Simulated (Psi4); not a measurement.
**NO (nitric oxide), step by step**

We compute a structure relaxation (UPBEh-3c/def2-mSVP), then vibrational wavenumbers, then the energy (UMP2/cc-pVTZ) of NO (nitric oxide). 

Program for the calculation: Psi4 1.11.

**What was measured.**

NIST CCCBDB quotes, for the gas: dipole moment 0.15 D.

How close the calculation comes is told below.

## 1. Starting point

NO has 2 atoms, charge 0, and is taken as a doublet. As SMILES, `[N]=O`. All atoms were displaced at random from a relaxed shape. The run starts from this shape.

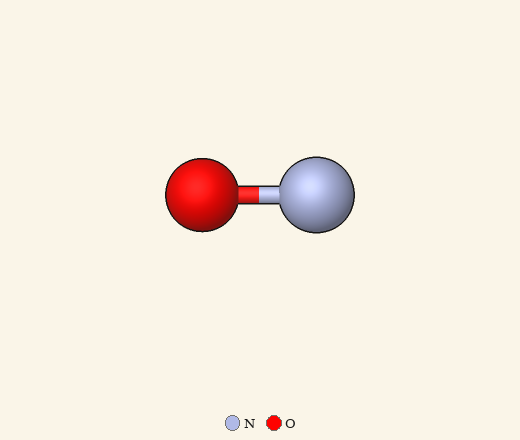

The structure, seen from a chosen angle (nitrogen light blue, oxygen red).

## 2. A structure relaxation at UPBEh-3c/def2-mSVP (density fitting) (run 1)

Contents of no.in:

```
memory 1.6 GB

molecule {
  0 2
  N     -0.487809     0.244926    -0.344112
  O      0.515403    -0.113031     0.213009
  symmetry c1
}

set globals {
  reference    uks
  geom_maxiter 60
}

optimize('pbeh-3c')
```

Run with:

```
psi4 -i no.in -o no.out -n 1
```

no.out:

```text
[...]
  Running in c1 symmetry.
[...]
  Nuclear repulsion =   24.652589764153230
[...]
  Multiplicity = 2
[...]
  Nalpha       = 8
  Nbeta        = 7
[...]
    Number of basis functions: 30
[...]
   @DF-UKS iter   1:  -129.59401152098209   -5.71988e-01   5.64693e-03 DIIS/ADIIS
[...]
   @DF-UKS iter   8:  -129.61330642604287   -8.81073e-13   5.45510e-09 DIIS
[...]
   @S^2 Observed:                7.537778247E-01
[...]
  @DF-UKS Final Energy:  -129.61330642604287
   => Energetics <=
    Nuclear Repulsion Energy =             25.9894262589417018
    One-Electron Energy =                -228.3210630916726416
    Two-Electron Energy =                  81.6410754775109666
    DFT Exchange-Correlation Energy =      -8.9230336897599489
    Empirical Dispersion Energy =           0.0002886189370391
    VV10 Nonlocal Energy =                  0.0000000000000000
    Total Energy =                       -129.6133064260428682
  UHF NO Occupations:
  HONO-2 :    6  A 1.9994675
  HONO-1 :    7  A 1.9989718
[...]
  -Total Gradient:
     Atom            X                  Y                   Z
    ------   -----------------  -----------------  -----------------
       1        0.000000000000    -0.000000000000    -0.000163631817
       2       -0.000000000000     0.000000000000     0.000157692828
[...]
    Final optimized geometry and variables:
    Molecular point group: c1
    Full point group: C_inf_v
    Geometry (in Angstrom), charge = 0, multiplicity = 2:
    N            0.000000000000     0.000000000000    -0.607970151145
    O           -0.000000000000    -0.000000000000     0.532259860178
    Psi4 run time: 0:00:05.71
[...]
```

On the terminal:

```text
Optimizer: Optimization complete!
```

It took 6.9 s on 1 thread of Intel Xeon 6975P-C (Granite Rapids), shared host; peak memory 0.27 GiB.

The path in brief:

```
step  energy from the first frame kept (eV)  largest force (eV/Å)
   0                                 0.0000                6.2145
   1                                -0.2070                0.1368
   2                                -0.2071                0.0339
   3                                -0.2071                0.0084
```

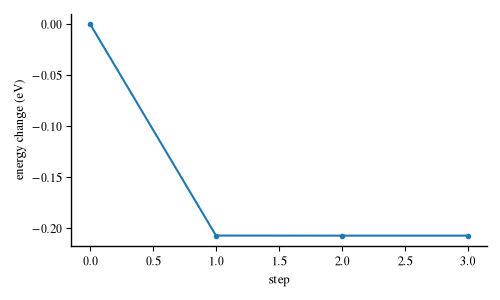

Energy along the run.

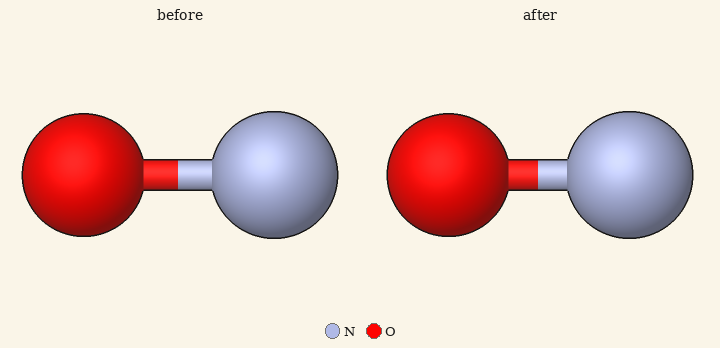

Before and after, at one scale.

After the run. Bond lengths: N1–O2 1.140 Å.

## 3. The harmonic vibrations at UPBEh-3c/def2-mSVP (density fitting) (run 2)

Contents of no.in:

```
memory 1600 mb

molecule {
  0 2
  N
  O 1 R2

  R2 = 1.14023
  units angstrom
}

set {
  reference uks
  t 600.0
  rotational_symmetry_number 1
}

e_tot, wfn = freq("pbeh-3c", return_wfn=True)
print_variables()
```

Run with:

```
psi4 -n 1 no.in no.out
```

no.out:

```text
[...]
  Running in c2v symmetry.
[...]
  Nuclear repulsion =   25.989426517036037
[...]
  Multiplicity = 2
[...]
  Nalpha       = 8
  Nbeta        = 7
[...]
    Number of basis functions: 30
[...]
   @DF-UKS iter   1:  -129.60248635226921   -4.32657e-01   8.84002e-03 ADIIS/DIIS
[...]
  Running in cs symmetry.
[...]
   @DF-UKS iter  12:  -129.61330642585264   -5.96856e-13   4.84943e-09 DIIS
[...]
   @S^2 Observed:                7.537778335E-01
[...]
  @DF-UKS Final Energy:  -129.61330642585264
   => Energetics <=
    Nuclear Repulsion Energy =             25.9894171455030225
    One-Electron Energy =                -228.3210456543829139
    Two-Electron Energy =                  81.6410668834219706
    DFT Exchange-Correlation Energy =      -8.9230334201321497
    Empirical Dispersion Energy =           0.0002886197374346
    VV10 Nonlocal Energy =                  0.0000000000000000
    Total Energy =                       -129.6133064258526417
  UHF NO Occupations:
  HONO-2 :    6 Ap 1.9994675
  HONO-1 :    1App 1.9989718
[...]
  -Total Gradient:
     Atom            X                  Y                   Z
    ------   -----------------  -----------------  -----------------
       1        0.000000000000    -0.000000139780    -0.000164596846
       2        0.000000000000     0.000000134736     0.000158657952
[...]
  ==> Harmonic Vibrational Analysis <==
[...]
  Freq [cm^-1]                2133.3364
[...]
  IR activ [km/mol]            40.2671
[...]
  Total E_0, Enthalpy at 0 [K]                                                         -129.60844633 [Eh]
[...]
  Total H, Enthalpy at  600.00 [K]                                                     -129.60173733 [Eh]
[...]
  Total G, Gibbs energy at  600.00 [K]                                                 -129.65330646 [Eh]
[...]
```

It took 8.4 s on 1 thread of Intel Xeon 6975P-C (Granite Rapids), shared host; peak memory 0.27 GiB.

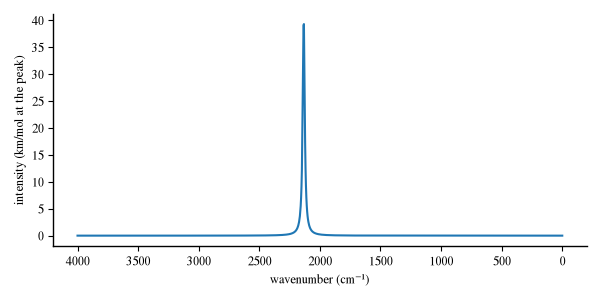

Harmonic infrared spectrum, unscaled, lines broadened by 10 cm⁻¹.

## 4. A single-point energy at UMP2/cc-pVTZ (density fitting, density fitting for correlation) (run 3)

Contents of input.in:

```
memory 1600 MB

molecule molecule1 {
  0 2
  N
  O 1 1.14023
}

set globals {
  basis       cc-pVTZ
  reference   uhf
  freeze_core true
}

energy("mp2")
print_variables()
```

Run with:

```
psi4 -i input.in -o input.out -n 1
```

input.out:

```text
[...]
  Running in c2v symmetry.
[...]
  Nuclear repulsion =   25.989426517036037
[...]
  Multiplicity = 2
[...]
  Nalpha       = 8
  Nbeta        = 7
[...]
    Number of basis functions: 60
[...]
   @DF-UHF iter   1:  -129.27396634865170   -7.17244e-01   6.76121e-03 ADIIS/DIIS
[...]
   @DF-UHF iter  17:  -129.29789064972792   -7.95808e-13   4.36987e-09 DIIS
[...]
   @S^2 Observed:                7.781285792E-01
[...]
  @DF-UHF Final Energy:  -129.29789064972792
   => Energetics <=
    Nuclear Repulsion Energy =             25.9894265170360370
    One-Electron Energy =                -228.2112849042647440
    Two-Electron Energy =                  72.9239677375007744
    Total Energy =                       -129.2978906497279468
  UHF NO Occupations:
  HONO-2 :    1 B1 1.9965311
  HONO-1 :    1 B2 1.9916796
  HONO-0 :    2 B1 1.0000000
  LUNO+0 :    2 B2 0.0083204
  LUNO+1 :    3 B1 0.0034689
[...]
 Multipole Moments:
 ------------------------------------------------------------------------------------
     Multipole            Electronic (a.u.)      Nuclear  (a.u.)        Total (a.u.)
 ------------------------------------------------------------------------------------
 L = 1.  Multiply by 2.5417464519 to convert [e a0] to [Debye]
 Dipole X            :          0.0000000            0.0000000            0.0000000
 Dipole Y            :          0.0000000            0.0000000            0.0000000
 Dipole Z            :         -0.0952878            0.0043234           -0.0909645
 Magnitude           :                                                    0.0909645
[...]
```

It took 1.6 s on 1 thread of Intel Xeon 6975P-C (Granite Rapids), shared host; peak memory 0.21 GiB.

## 5. What came out

| quantity | value |
| --- | --- |
| run 1, UPBEh-3c/def2-mSVP: total energy at the end | -129.61331 Eh |
| run 1, UPBEh-3c/def2-mSVP: dipole moment | 0.00 D |
| run 1, UPBEh-3c/def2-mSVP: HOMO energy (highest over α and β) | -7.36 eV |
| run 1, UPBEh-3c/def2-mSVP: LUMO energy (lowest over α and β) | -1.43 eV |
| run 1, UPBEh-3c/def2-mSVP: bond length | 1.140 Å |
| run 1, UPBEh-3c/def2-mSVP: ⟨S²⟩ | 0.754 |
| run 2, UPBEh-3c/def2-mSVP: harmonic wavenumber | 2133 cm⁻¹ |
| run 2, UPBEh-3c/def2-mSVP: zero-point energy | 12.8 kJ/mol |
| run 2, UPBEh-3c/def2-mSVP: ideal-gas entropy at 600 K (symmetry number 1 as used) | 53.9 cal/(mol K) |
| run 3, UMP2/cc-pVTZ: total energy | -129.69337 Eh |
| run 3, UMP2/cc-pVTZ: HOMO energy (Hartree–Fock orbitals) (highest over α and β) | -11.44 eV |
| run 3, UMP2/cc-pVTZ: LUMO energy (Hartree–Fock orbitals) (lowest over α and β) | 2.57 eV |
| run 3, UMP2/cc-pVTZ: correlation energy (2 core orbitals frozen) | -395.5 mEh |
| run 3, UMP2/cc-pVTZ: ⟨S²⟩ of the reference determinant | 0.778 |

What this shows: The optimisation (run 1, UPBEh-3c/def2-mSVP) took 4 steps and changed the energy by -0.207 eV. At UPBEh-3c/def2-mSVP: The measured dipole moment is 0.15 D (NIST CCCBDB); the computed value is 0.15 D (97 %) too low. The one mode (run 2, UPBEh-3c/def2-mSVP) is real, so the shape is a minimum at this level.
